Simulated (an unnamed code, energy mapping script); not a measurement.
# CuSiO3: J from the energies of magnetic orders, part 2 of 3

How strongly do the moments of CuSiO3 couple under PBE+U with a computed U? The plan is to run several orders and fit a Heisenberg model.

PBE with U on Cu d by linear response, ortho-atomic projectors; plane waves, U on orthogonalised atomic orbitals unless named otherwise, collinear spin, no spin–orbit coupling.

So far. Step 2 (The Hubbard U from the response of the shell): The mean over each element's sites is typed into the runs below, where the first set of runs used U = 6 eV on Cu d, ortho-atomic projectors.

## (4) Parallel start in cell A (20 atoms)

Level of this step: PBE with U = 5.38 eV on Cu d, ortho-atomic projectors (unnamed code).

Each cell gets its own parallel run on the same mesh, so that most of the mesh error cancels in the differences.

File input.yaml:

```yaml
crystal:
  lattice:
    - [0.0, 0.0, -4.918236]
    - [0.0, -5.720506, 0.0]
    - [-8.958139, 0.0, 0.0]
  atoms:
    - { symbol: Si, position: [0.122141, 0.25, 0.25] }
    - { symbol: Si, position: [0.122141, 0.75, 0.25] }
    - { symbol: Si, position: [0.877859, 0.25, 0.75] }
    - { symbol: Si, position: [0.877859, 0.75, 0.75] }
    - { symbol: Cu, position: [0.5, 0.5, 0.5], spin: 1.0 }
    - { symbol: Cu, position: [0.5, 0.0, 0.5], spin: 1.0 }
    - { symbol: Cu, position: [0.5, 0.5, 0.0], spin: 1.0 }
    - { symbol: Cu, position: [0.5, 0.0, 0.0], spin: 1.0 }
    - { symbol: O, position: [0.304343, 0.25, 0.402746] }
    - { symbol: O, position: [0.304343, 0.75, 0.402746] }
    - { symbol: O, position: [0.695657, 0.25, 0.597254] }
    - { symbol: O, position: [0.695657, 0.75, 0.597254] }
    - { symbol: O, position: [0.304343, 0.25, 0.097254] }
    - { symbol: O, position: [0.304343, 0.75, 0.097254] }
    - { symbol: O, position: [0.695657, 0.25, 0.902746] }
    - { symbol: O, position: [0.695657, 0.75, 0.902746] }
    - { symbol: O, position: [0.054768, 0.5, 0.75] }
    - { symbol: O, position: [0.054768, 0.0, 0.75] }
    - { symbol: O, position: [0.945232, 0.5, 0.25] }
    - { symbol: O, position: [0.945232, 0.0, 0.25] }
magnetization:
  spin_polarized: true
kpoints:
  mp_grid: { grid: [5, 5, 3] }
hamiltonian:
  xc: pbe
  hubbard:
    sites:
      - { species: Cu, l: d, u_eff: 5.38 }
      - { site: 4, l: d, u_eff: 5.38, starting_ns: [{ spin: up, occupation_matrix: cu3_major }, { spin: down, occupation_matrix: cu3_minor }] }
      - { site: 5, l: d, u_eff: 5.38, starting_ns: [{ spin: up, occupation_matrix: cu3_major }, { spin: down, occupation_matrix: cu3_minor }] }
      - { site: 6, l: d, u_eff: 5.38, starting_ns: [{ spin: up, occupation_matrix: cu4_major }, { spin: down, occupation_matrix: cu4_minor }] }
      - { site: 7, l: d, u_eff: 5.38, starting_ns: [{ spin: up, occupation_matrix: cu4_major }, { spin: down, occupation_matrix: cu4_minor }] }
    projectors: ortho-atomic
    occupation_matrices:
      cu3_major:
        matrix:
          - [0.997, -0.002, 0.0, -0.002, 0.0]
          - [-0.002, 0.991, 0.0, -0.005, 0.0]
          - [0.0, 0.0, 0.994, 0.0, 0.002]
          - [-0.002, -0.005, 0.0, 0.994, 0.0]
          - [0.0, 0.0, 0.002, 0.0, 0.995]
      cu3_minor:
        matrix:
          - [0.997, -0.002, 0.0, -0.002, 0.0]
          - [-0.002, 0.99, 0.0, -0.006, 0.0]
          - [0.0, 0.0, 0.654, 0.0, 0.324]
          - [-0.002, -0.006, 0.0, 0.994, 0.0]
          - [0.0, 0.0, 0.324, 0.0, 0.691]
      cu4_major:
        matrix:
          - [0.997, 0.002, 0.0, -0.002, 0.0]
          - [0.002, 0.991, 0.0, 0.005, 0.0]
          - [0.0, 0.0, 0.994, 0.0, -0.002]
          - [-0.002, 0.005, 0.0, 0.994, 0.0]
          - [0.0, 0.0, -0.002, 0.0, 0.995]
      cu4_minor:
        matrix:
          - [0.997, 0.002, 0.0, -0.002, 0.0]
          - [0.002, 0.99, 0.0, 0.006, 0.0]
          - [0.0, 0.0, 0.654, 0.0, -0.324]
          - [-0.002, 0.006, 0.0, 0.994, 0.0]
          - [0.0, 0.0, -0.324, 0.0, 0.691]
scf:
  occupations: { method: fermi_dirac, width: 0.05 }
output:
  eigenvalues: true
```

Launch:

```sh
> dft run input.yaml --threads 4 --pin off --max-ram 14336MiB --backend cpu --events-out ev --progress --plain --runs-dir out
```

Numbers of over 12 decimals in the logs are rounded to 6 here.

Output:

```text
[...]
Crystal: 20 atoms, lattice volume = 252.035 Å³
Basis set: ecut = 420 eV, 4959 PW (Γ)
Bands: 104, of which v1, the nominal top of the filled ones, is band 82 counted from 1 (81 counted from 0)
Symmetry: 16 space group operations
[...]
k-points: 18 of 75
[...]
Starting moments: Σ|m| = 4 μB on 4 of 20 sites
[...]
SCF iter   1: F=—  HF=-35860.687011 eV  |F-HF|=—  |Δ(HF+E_count)|=         —  Δρ=6.61e-2 (↑4.40e-2 ↓6.61e-2)  dr2=2.23e1  dr2_m=2.01e0  M=3.944 μB ∫|m|=4.040 μB  β_m=0.30  ethr=3.10e-3  ⟨swp⟩=6.1  Hψ=15250  notcnv=0  defer=133
[...]
SCF iter  15: F=-35856.615008 eV  HF=-35856.615008 eV  |F-HF|=1.46e-8  |Δ(HF+E_count)|=   1.45e-8  Δρ=2.01e-6 (↑7.95e-7 ↓2.01e-6)  dr2=9.34e-9  dr2_m=1.93e-9  M=4.000 μB ∫|m|=4.260 μB  ethr=6.10e-11  ⟨swp⟩=9.6  Hψ=16493  notcnv=0
SCF 1 converged in 15 iterations: F = -35856.615008 eV  dr2 = 9.34e-9
[...]
SCF converged after 15 iterations
Magnetization: 4.0000 μB (84.0000 up, 80.0000 down)
Absolute magnetization: 4.1983 μB (∫|ρ↑−ρ↓|, with the PAW one-centre terms)
[...]
Per-site moments (μB) at R_I (Å): [(0.00464357, 0.674701), (0.00464357, 0.674701), (0.00464357, 0.674701), (0.00464357, 0.674701), (0.695993, 0.796699), (0.695993, 0.796699), (0.695993, 0.796699), (0.695993, 0.796699), (0.112202, 0.674701), (0.112202, 0.674701), (0.112202, 0.674701), (0.112202, 0.674701), (0.112202, 0.674701), (0.112202, 0.674701), (0.112202, 0.674701), (0.112202, 0.674701), (0.016963, 0.690528), (0.016963, 0.690528), (0.016963, 0.690528), (0.016963, 0.690528)]
Free energy (F): -35856.615008 eV
[...]
Internal energy: -35856.615008 eV  (E = F + TS)
E sigma→0 (E₀):  -35856.615008 eV
Entropy (-TS):   -0.000000 eV (-0.000 meV/atom)
Fermi energy:    6.234918 eV
[...]
--- Specified on-site occupations, and those of the state reported ---
  electrons in the specified blocks: 37.1880 specified, 37.1860 found
  site 4 (l=d) ↑: largest change of an orbital's occupation 0.0008; electrons 4.9710 specified, 4.9708 found; spectral distance 0.0008
[...]
site 6 (l=d) ↓: largest change of an orbital's occupation 0.0006; electrons 4.3260 specified, 4.3257 found; spectral distance 0.0007
[...]
--- Band table (eV; the first three rows and the last of 36) ---
  k-point 0 ↑: bands = [... 78 lower, 3.9929, 4.3091, 4.6134, 4.7179, 5.2411, 5.4776, 8.8609, 10.5344, ... 18 higher]
  k-point 1 ↑: bands = [... 78 lower, 4.0409, 4.3779, 4.4144, 4.6061, 5.3034, 5.4215, 9.2504, 10.0932, ... 18 higher]
  k-point 2 ↑: bands = [... 78 lower, 4.2786, 4.3438, 4.5908, 4.6184, 4.9878, 5.2903, 9.2990, 10.8853, ... 18 higher]
  k-point 17 ↓: bands = [... 78 lower, 4.5975, 4.7081, 7.1198, 7.1946, 7.2527, 7.3662, 11.7079, 12.1233, ... 18 higher]
Occupation matrices written to <dir>
```

Wall time 30 s (4 threads of Arm Neoverse V1, shared host); peak memory 1.4 GiB; 1.9 min of CPU time.

Spin moment in the sphere by atom:

```csv
atom,spin moment in the sphere (μB)
Si1,0.005
Si2,0.005
Si3,0.005
Si4,0.005
Cu5,0.696
Cu6,0.696
Cu7,0.696
Cu8,0.696
O9,0.112
O10,0.112
O11,0.112
O12,0.112
O13,0.112
O14,0.112
O15,0.112
O16,0.112
O17,0.017
O18,0.017
O19,0.017
O20,0.017
```

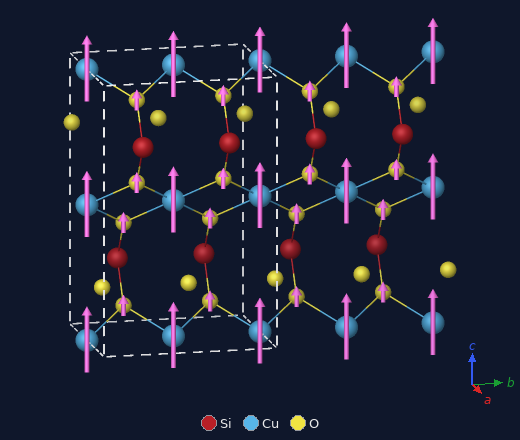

Spin moment in the sphere as arrows, the longest 0.696 μB. Up and down stand for the sign. Arrows give size and sign along the axis of quantisation, drawn up and down the page. Each arrow also spans its atom, so small moments look longer than they are. Bonds to atoms that aren't drawn are left out. 1×2×1 cells are drawn. Some periodic images of atoms are drawn too.

The run ends ferromagnetic.

## (5) Compensated +−−+ start in cell A (20 atoms)

This order reverses 2 of the 2 neighbours at 2.86 Å, 2 of the 2 neighbours at 4.48 Å and 0 of the 2 neighbours at 4.92 Å, counted for an average magnetic atom.

input.yaml, as its differences from that of step 4:

```diff
@@ -11,4 +11,4 @@
     - { symbol: Cu, position: [0.5, 0.5, 0.5], spin: 1.0 }
-    - { symbol: Cu, position: [0.5, 0.0, 0.5], spin: 1.0 }
-    - { symbol: Cu, position: [0.5, 0.5, 0.0], spin: 1.0 }
+    - { symbol: Cu, position: [0.5, 0.0, 0.5], spin: -1.0 }
+    - { symbol: Cu, position: [0.5, 0.5, 0.0], spin: -1.0 }
     - { symbol: Cu, position: [0.5, 0.0, 0.0], spin: 1.0 }
@@ -36,4 +36,4 @@
       - { site: 4, l: d, u_eff: 5.38, starting_ns: [{ spin: up, occupation_matrix: cu3_major }, { spin: down, occupation_matrix: cu3_minor }] }
-      - { site: 5, l: d, u_eff: 5.38, starting_ns: [{ spin: up, occupation_matrix: cu3_major }, { spin: down, occupation_matrix: cu3_minor }] }
-      - { site: 6, l: d, u_eff: 5.38, starting_ns: [{ spin: up, occupation_matrix: cu4_major }, { spin: down, occupation_matrix: cu4_minor }] }
+      - { site: 5, l: d, u_eff: 5.38, starting_ns: [{ spin: up, occupation_matrix: cu3_minor }, { spin: down, occupation_matrix: cu3_major }] }
+      - { site: 6, l: d, u_eff: 5.38, starting_ns: [{ spin: up, occupation_matrix: cu4_minor }, { spin: down, occupation_matrix: cu4_major }] }
       - { site: 7, l: d, u_eff: 5.38, starting_ns: [{ spin: up, occupation_matrix: cu4_major }, { spin: down, occupation_matrix: cu4_minor }] }
```

Output:

```text
[...]
Crystal: 20 atoms, lattice volume = 252.035 Å³
Basis set: ecut = 420 eV, 4959 PW (Γ)
Bands: 104, of which v1, the nominal top of the filled ones, is band 82 counted from 1 (81 counted from 0)
Symmetry: 8 space group operations
[...]
k-points: 18 of 75
[...]
Starting moments: Σ|m| = 4 μB on 4 of 20 sites
[...]
SCF iter   1: F=—  HF=-35860.983110 eV  |F-HF|=—  |Δ(HF+E_count)|=         —  Δρ=5.73e-2 (↑5.73e-2 ↓5.73e-2)  dr2=2.32e1  dr2_m=2.05e0  M=0.000 μB ∫|m|=2.916 μB  β_m=0.30  ethr=3.10e-3  ⟨swp⟩=5.7  Hψ=7489  notcnv=0  defer=125
[...]
SCF iter  15: F=-35856.650286 eV  HF=-35856.650286 eV  |F-HF|=1.90e-8  |Δ(HF+E_count)|=   1.07e-7  Δρ=2.08e-6 (↑2.08e-6 ↓2.08e-6)  dr2=1.60e-8  dr2_m=3.65e-9  M=0.000 μB ∫|m|=3.673 μB  ethr=6.10e-11  ⟨swp⟩=11.7  Hψ=7695  notcnv=0
SCF 1 converged in 15 iterations: F = -35856.650286 eV  dr2 = 1.60e-8
[...]
SCF converged after 15 iterations
Magnetization: 0.0000 μB (82.0000 up, 82.0000 down)
Absolute magnetization: 3.6428 μB (∫|ρ↑−ρ↓|, with the PAW one-centre terms)
[...]
Per-site moments (μB) at R_I (Å): [(-1.5230009733656943e-17, 0.674701), (2.133727610203806e-17, 0.674701), (1.2641238818831386e-18, 0.674701), (-1.1339527849913838e-17, 0.674701), (0.687151, 0.796699), (-0.687151, 0.796699), (-0.687151, 0.796699), (0.687151, 0.796699), (2.864643093737505e-17, 0.674701), (-1.1734408985095627e-17, 0.674701), (-1.2851557761379119e-18, 0.674701), (-1.7809539386679058e-17, 0.674701), (2.0388056570631407e-17, 0.674701), (-2.764787008242961e-17, 0.674701), (-1.4583326548207886e-17, 0.674701), (-2.5346005108706844e-18, 0.674701), (-6.733105925882816e-17, 0.690528), (7.153131035580502e-17, 0.690528), (0, 0.690528), (5.131166775788941e-19, 0.690528)]
Free energy (F): -35856.650286 eV
[...]
Internal energy: -35856.650286 eV  (E = F + TS)
E sigma→0 (E₀):  -35856.650286 eV
Fermi energy:    6.025879 eV
[...]
--- Specified on-site occupations, and those of the state reported ---
  electrons in the specified blocks: 37.1880 specified, 37.2101 found
[...]
--- Band table (eV; the first three rows and the last of 36) ---
  k-point 0 ↑: bands = [... 78 lower, 4.7000, 4.7468, 4.8157, 4.8709, 7.4097, 7.5069, 8.9002, 10.5446, ... 18 higher]
  k-point 1 ↑: bands = [... 78 lower, 4.5001, 4.6852, 4.7863, 4.8452, 7.4342, 7.4827, 9.2885, 10.1217, ... 18 higher]
  k-point 2 ↑: bands = [... 78 lower, 4.6744, 4.6904, 4.7296, 4.8202, 7.3071, 7.4138, 9.3424, 10.9032, ... 18 higher]
  k-point 17 ↓: bands = [... 78 lower, 4.5123, 4.6165, 4.7105, 4.7294, 7.2050, 7.2327, 11.6538, 12.0864, ... 18 higher]
Occupation matrices written to <dir>
```

Wall time 15 s (4 threads); peak memory 1.3 GiB; 60 s of CPU time.

Spin moment in the sphere by atom:

| atom | spin moment in the sphere (μB) |
| --- | --- |
| Si1 | 0.000 |
| Si2 | 0.000 |
| Si3 | 0.000 |
| Si4 | 0.000 |
| Cu5 | 0.687 |
| Cu6 | -0.687 |
| Cu7 | -0.687 |
| Cu8 | 0.687 |
| O9 | 0.000 |
| O10 | 0.000 |
| O11 | 0.000 |
| O12 | 0.000 |
| O13 | 0.000 |
| O14 | 0.000 |
| O15 | 0.000 |
| O16 | 0.000 |
| O17 | 0.000 |
| O18 | 0.000 |
| O19 | 0.000 |
| O20 | 0.000 |

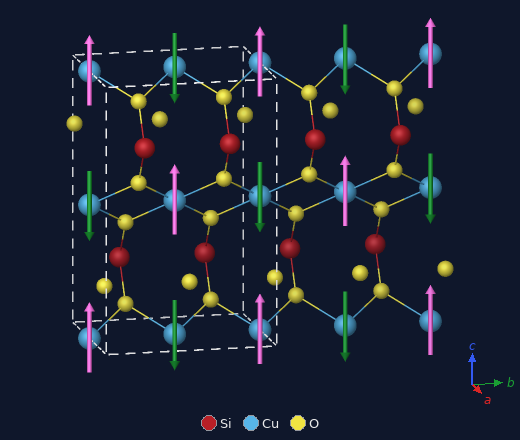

Spin moment in the sphere as arrows, the longest 0.687 μB. Up and down stand for the sign. Arrows give size and sign along the axis of quantisation, drawn up and down the page. The two directions have two colours. Bonds to atoms that aren't drawn are left out. 1×2×1 cells are drawn. Some periodic images of atoms are drawn too.

The run ends antiferromagnetic, 8.82 meV a magnetic atom below the parallel order of its cell.

## (6) Run 3 (compensated +−+−; cell A, 20 atoms)

This order reverses 2 of the 2 neighbours at 2.86 Å, 0 of the 2 neighbours at 4.48 Å and 0 of the 2 neighbours at 4.92 Å, counted for an average magnetic atom.

input.yaml, as its differences from that of step 5:

```diff
@@ -12,4 +12,4 @@
     - { symbol: Cu, position: [0.5, 0.0, 0.5], spin: -1.0 }
-    - { symbol: Cu, position: [0.5, 0.5, 0.0], spin: -1.0 }
-    - { symbol: Cu, position: [0.5, 0.0, 0.0], spin: 1.0 }
+    - { symbol: Cu, position: [0.5, 0.5, 0.0], spin: 1.0 }
+    - { symbol: Cu, position: [0.5, 0.0, 0.0], spin: -1.0 }
     - { symbol: O, position: [0.304343, 0.25, 0.402746] }
@@ -37,4 +37,4 @@
       - { site: 5, l: d, u_eff: 5.38, starting_ns: [{ spin: up, occupation_matrix: cu3_minor }, { spin: down, occupation_matrix: cu3_major }] }
-      - { site: 6, l: d, u_eff: 5.38, starting_ns: [{ spin: up, occupation_matrix: cu4_minor }, { spin: down, occupation_matrix: cu4_major }] }
-      - { site: 7, l: d, u_eff: 5.38, starting_ns: [{ spin: up, occupation_matrix: cu4_major }, { spin: down, occupation_matrix: cu4_minor }] }
+      - { site: 6, l: d, u_eff: 5.38, starting_ns: [{ spin: up, occupation_matrix: cu4_major }, { spin: down, occupation_matrix: cu4_minor }] }
+      - { site: 7, l: d, u_eff: 5.38, starting_ns: [{ spin: up, occupation_matrix: cu4_minor }, { spin: down, occupation_matrix: cu4_major }] }
     projectors: ortho-atomic
```

Output:

```text
[...]
Crystal: 20 atoms, lattice volume = 252.035 Å³
Basis set: ecut = 420 eV, 4959 PW (Γ)
Bands: 104, of which v1, the nominal top of the filled ones, is band 82 counted from 1 (81 counted from 0)
Symmetry: 8 space group operations
[...]
k-points: 18 of 75
[...]
Starting moments: Σ|m| = 4 μB on 4 of 20 sites
[...]
k-point 0 ↑: bands = [... 78 lower, 4.7012, 4.7758, 4.8169, 4.8548, 7.3824, 7.5376, 8.9002, 10.5444, ... 18 higher]
  k-point 1 ↑: bands = [... 78 lower, 4.5012, 4.6903, 4.7968, 4.8351, 7.4225, 7.5001, 9.2887, 10.1218, ... 18 higher]
  k-point 2 ↑: bands = [... 78 lower, 4.6757, 4.6925, 4.7095, 4.8527, 7.2543, 7.4672, 9.3425, 10.9029, ... 18 higher]
  k-point 17 ↓: bands = [... 78 lower, 4.5129, 4.5784, 4.6382, 4.8224, 7.1450, 7.2956, 11.6536, 12.0879, ... 18 higher]
Occupation matrices written to <dir>
[key lines of the parts left out:]
SCF converged after 15 iterations
Magnetization: 0.0000 μB (82.0000 up, 82.0000 down)
Free energy (F): -35856.641078 eV
Fermi energy:    6.006256 eV
```

The job ended after 16 s (4 threads; peak memory 1.4 GiB).

The run ends antiferromagnetic, 6.52 meV a magnetic atom below the parallel order of its cell.

## (7) Order 4: parallel, cell B of 10 atoms

The parallel order again, as the reference for this cell.

File input.yaml:

```yaml
crystal:
  lattice:
    - [0.0, 2.860253, 0.0]
    - [0.0, 0.0, 4.918236]
    - [8.958139, 0.0, 0.0]
  atoms:
    - { symbol: Si, position: [0.5, 0.877859, 0.75] }
    - { symbol: Si, position: [0.5, 0.122141, 0.25] }
    - { symbol: Cu, position: [0.0, 0.5, 0.5], spin: 1.0 }
    - { symbol: Cu, position: [0.0, 0.5, 0.0], spin: 1.0 }
    - { symbol: O, position: [0.5, 0.695657, 0.597254] }
    - { symbol: O, position: [0.5, 0.304343, 0.402746] }
    - { symbol: O, position: [0.5, 0.695657, 0.902746] }
    - { symbol: O, position: [0.5, 0.304343, 0.097254] }
    - { symbol: O, position: [0.0, 0.945232, 0.25] }
    - { symbol: O, position: [0.0, 0.054768, 0.75] }
magnetization:
  spin_polarized: true
kpoints:
  mp_grid: { grid: [9, 5, 3] }
hamiltonian:
  xc: pbe
  hubbard:
    sites:
      - { species: Cu, l: d, u_eff: 5.38 }
      - { site: 2, l: d, u_eff: 5.38, starting_ns: [{ spin: up, occupation_matrix: cu3_major }, { spin: down, occupation_matrix: cu3_minor }] }
      - { site: 3, l: d, u_eff: 5.38, starting_ns: [{ spin: up, occupation_matrix: cu4_major }, { spin: down, occupation_matrix: cu4_minor }] }
    projectors: ortho-atomic
    occupation_matrices:
      cu3_major:
        matrix:
          - [0.997, -0.002, 0.0, -0.002, 0.0]
          - [-0.002, 0.991, 0.0, -0.005, 0.0]
          - [0.0, 0.0, 0.994, 0.0, 0.002]
          - [-0.002, -0.005, 0.0, 0.994, 0.0]
          - [0.0, 0.0, 0.002, 0.0, 0.995]
      cu3_minor:
        matrix:
          - [0.997, -0.002, 0.0, -0.002, 0.0]
          - [-0.002, 0.99, 0.0, -0.006, 0.0]
          - [0.0, 0.0, 0.654, 0.0, 0.324]
          - [-0.002, -0.006, 0.0, 0.994, 0.0]
          - [0.0, 0.0, 0.324, 0.0, 0.691]
      cu4_major:
        matrix:
          - [0.997, 0.002, 0.0, -0.002, 0.0]
          - [0.002, 0.991, 0.0, 0.005, 0.0]
          - [0.0, 0.0, 0.994, 0.0, -0.002]
          - [-0.002, 0.005, 0.0, 0.994, 0.0]
          - [0.0, 0.0, -0.002, 0.0, 0.995]
      cu4_minor:
        matrix:
          - [0.997, 0.002, 0.0, -0.002, 0.0]
          - [0.002, 0.99, 0.0, 0.006, 0.0]
          - [0.0, 0.0, 0.654, 0.0, -0.324]
          - [-0.002, 0.006, 0.0, 0.994, 0.0]
          - [0.0, 0.0, -0.324, 0.0, 0.691]
scf:
  occupations: { method: fermi_dirac, width: 0.05 }
output:
  eigenvalues: true
```

Output:

```text
[...]
Crystal: 10 atoms, lattice volume = 126.018 Å³
Basis set: ecut = 420 eV, 2493 PW (Γ)
Bands: 52, of which v1, the nominal top of the filled ones, is band 41 counted from 1 (40 counted from 0)
Symmetry: 8 space group operations
[...]
k-points: 30 of 135
[...]
Starting moments: Σ|m| = 2 μB on 2 of 10 sites
[...]
k-point 0 ↑: bands = [... 37 lower, 3.4829, 3.5194, 4.6134, 5.2411, 5.4776, 8.8609, 10.5344, 11.9211, ... 7 higher]
  k-point 1 ↑: bands = [... 37 lower, 3.4472, 3.9376, 4.4144, 5.3034, 5.4215, 9.2504, 10.0932, 11.6765, ... 7 higher]
  k-point 2 ↑: bands = [... 37 lower, 3.4921, 3.7498, 4.6712, 5.2358, 5.4710, 9.3077, 10.7378, 11.9773, ... 7 higher]
  k-point 29 ↓: bands = [... 37 lower, 3.6901, 4.4713, 4.5934, 7.1707, 7.2225, 12.4939, 12.9771, 13.2653, ... 7 higher]
Occupation matrices written to <dir>
[key lines of the parts left out:]
SCF converged after 15 iterations
Magnetization: 2.0000 μB (42.0000 up, 40.0000 down)
Free energy (F): -17928.307483 eV
Fermi energy:    6.236974 eV
```

Run time: 9.2 s. Hardware: 4 threads; peak memory 0.68 GiB; 36 s of CPU time.

The run ends ferromagnetic. For each magnetic atom its energy differs from the parallel run of the first cell by 0.01 meV, an error that one common reference would have brought in.

## (8) Compensated +− start in cell B (10 atoms)

This order reverses 0 of the 2 neighbours at 2.86 Å, 2 of the 2 neighbours at 4.48 Å and 0 of the 2 neighbours at 4.92 Å, counted for an average magnetic atom.

input.yaml, as its differences from that of step 7:

```diff
@@ -9,3 +9,3 @@
     - { symbol: Cu, position: [0.0, 0.5, 0.5], spin: 1.0 }
-    - { symbol: Cu, position: [0.0, 0.5, 0.0], spin: 1.0 }
+    - { symbol: Cu, position: [0.0, 0.5, 0.0], spin: -1.0 }
     - { symbol: O, position: [0.5, 0.695657, 0.597254] }
@@ -26,3 +26,3 @@
       - { site: 2, l: d, u_eff: 5.38, starting_ns: [{ spin: up, occupation_matrix: cu3_major }, { spin: down, occupation_matrix: cu3_minor }] }
-      - { site: 3, l: d, u_eff: 5.38, starting_ns: [{ spin: up, occupation_matrix: cu4_major }, { spin: down, occupation_matrix: cu4_minor }] }
+      - { site: 3, l: d, u_eff: 5.38, starting_ns: [{ spin: up, occupation_matrix: cu4_minor }, { spin: down, occupation_matrix: cu4_major }] }
     projectors: ortho-atomic
```

Output:

```text
[...]
Crystal: 10 atoms, lattice volume = 126.018 Å³
Basis set: ecut = 420 eV, 2493 PW (Γ)
Bands: 52, of which v1, the nominal top of the filled ones, is band 41 counted from 1 (40 counted from 0)
Symmetry: 4 space group operations
[...]
k-points: 40 of 135
[...]
Starting moments: Σ|m| = 2 μB on 2 of 10 sites
[...]
k-point 0 ↑: bands = [... 37 lower, 3.5759, 3.7286, 4.7062, 5.3571, 7.6919, 8.8990, 10.5444, 11.9743, ... 7 higher]
  k-point 1 ↑: bands = [... 37 lower, 3.7130, 4.0140, 4.5099, 5.3641, 7.6888, 9.2876, 10.1220, 11.7053, ... 7 higher]
  k-point 2 ↑: bands = [... 37 lower, 3.7342, 3.8061, 4.7661, 5.3511, 7.6880, 9.3449, 10.7516, 12.0303, ... 7 higher]
  k-point 39 ↓: bands = [... 37 lower, 3.5458, 4.1896, 4.3696, 4.5329, 7.1917, 12.4662, 12.9551, 13.2040, ... 7 higher]
Occupation matrices written to <dir>
[key lines of the parts left out:]
SCF converged after 15 iterations
Magnetization: 0.0000 μB (41.0000 up, 41.0000 down)
Free energy (F): -17928.311451 eV
Fermi energy:    6.232277 eV
```

Elapsed: 12 s, on 4 threads; peak memory 0.78 GiB; 48 s of CPU time.

The run ends antiferromagnetic, 1.98 meV a magnetic atom below the parallel order of its cell.

(Continued in part 3 of 3.)

[Logs and program files are shortened in this print: banners, set-up blocks, solver, clock and traceback lines can be left out without a mark of their own.]

[Logs are printed without paths, hosts, clocks, repeated set-up lines and the standing remarks that a program may print on its own settings, such as how far it seeks lower states.]

[Hosts, paths, dates, database ids (printed as entryN), source tags and the programs' standing remarks are cut or masked in the printed files.]

[Where a cell is said to come from a database of computed structures, the database is the Materials Project.]
